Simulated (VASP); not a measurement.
## C (Diamond): energy above the lowest point, EXX+RPA against volume, fitted and tested on a withheld row

System: C (Diamond), 2 C in the cell, space group Fd-3m. From the study “RPA total energies of C (Diamond)”.

Method: exact exchange and RPA correlation on PBE orbitals, beside r2SCAN, beside HSE06; plane waves and PAW (VASP 6.6.1). PBE puts the volume 0.65 % below EXX+RPA, at roughly 1/24 of its cost. r2SCAN puts the volume 1.5 % below EXX+RPA, at roughly 1/12 of its cost. HSE06 puts the volume 2.8 % below EXX+RPA, at roughly 1/4 of its cost. Exact exchange and correlation are taken on one coarse mesh and aren't self-consistent; the correlation energy is extrapolated in the response cutoff by the program, which at the first volume adds -604 meV an atom to the value at the highest cutoff and varies with the volume; a small fit error says nothing about that part. NBANDS follows the largest plane-wave count of any k point, which rises in steps with the volume.

The table, with one value held back:

```
volume (Å³/atom)  energy above the lowest point, EXX+RPA (meV/atom)
          5.3315                                              42.04
          5.5017                                              12.83
          5.6719                                               0.00
           5.842                                                  ?
          6.0122                                              16.02
```

Q: Fit the rows given and predict the energy above the lowest point, EXX+RPA at volume = 5.842 Å³/atom.

**Law.** Energy against volume follows the Birch–Murnaghan form, which is a polynomial in the Eulerian strain: second order (which fixes B′ at 4), a parabola in t = (V/5.6719)^(−2/3) − 1. In symbols, E = c0 + c1 t + c2 t², with energy above the lowest point, EXX+RPA in meV/atom.

**Fit.** Least squares on 4 rows gives c0 = 0.084879, c1 = 254.044 and c2 = 17634.9.

```
volume (Å³/atom)         t  computed     fit  computed − fit
          5.3315  0.042124     42.04  42.078          -0.038
          5.5017  0.020519     12.83  12.722           0.108
          5.6719         0      0.00   0.085          -0.085
          6.0122   -0.0381     16.02  16.004           0.016
```

The slope vanishes at t = -0.007203, so the minimum lies at V = 5.6719 × (1 + t)^(−3/2) = 5.734 Å³/atom. There B = V d²E/dV² = (4/9)(1 + t)² (d²E/dt²) / V = 432 GPa.

**Prediction.** At volume = 5.842 Å³/atom, t = -0.019507, so the law predicts 1.840 meV/atom. The computed value is 1.92 meV/atom, 0.080 above the prediction. The row lies between fitted rows, so this is an interpolation.

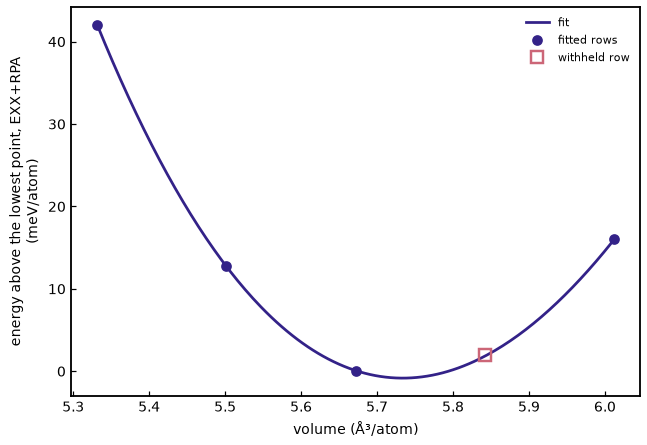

The rows, the fitted law and the withheld row.

Measured cost of this study's runs, whether or not they are used above (VASP, PBE, C, 2 atoms, k-mesh 6×6×6, cutoff 560 eV), all on 8 MPI ranks of Intel Xeon 6975P-C (Granite Rapids), shared host:

| run | bands | screening cutoff | runs | wall time |
| --- | --- | --- | --- | --- |
| SCF | – | – | 10 | 1.4 to 2.2 s each |
| empty bands | – | – | 5 | 3 to 3.4 s each |
| ALGO = ACFDT | 328 | 200 eV | 1 | 31 s |
| ALGO = ACFDT | 336 | 200 eV | 1 | 30 s |
| ALGO = ACFDT | 344 | 200 eV | 1 | 31 s |
| ALGO = ACFDT | 360 | 200 eV | 1 | 31 s |
| ALGO = ACFDT | 368 | 200 eV | 1 | 31 s |

Each time is that of one step. Some steps read the files of earlier runs, which need not all be listed here.

[Lines on the potential files, build, host, timing and source positions are cut from VASP's logs without a mark.]

[Logs are printed without paths, hosts, clocks, repeated set-up lines and the standing remarks that a program may print on its own settings, such as how far it seeks lower states.]

[Hosts, paths, dates, database ids (printed as entryN), source tags and the programs' standing remarks are cut or masked in the printed files.]

[Pressures printed for these runs are not shown converged in the cutoff: they can be off by several GPa and have the wrong sign.]
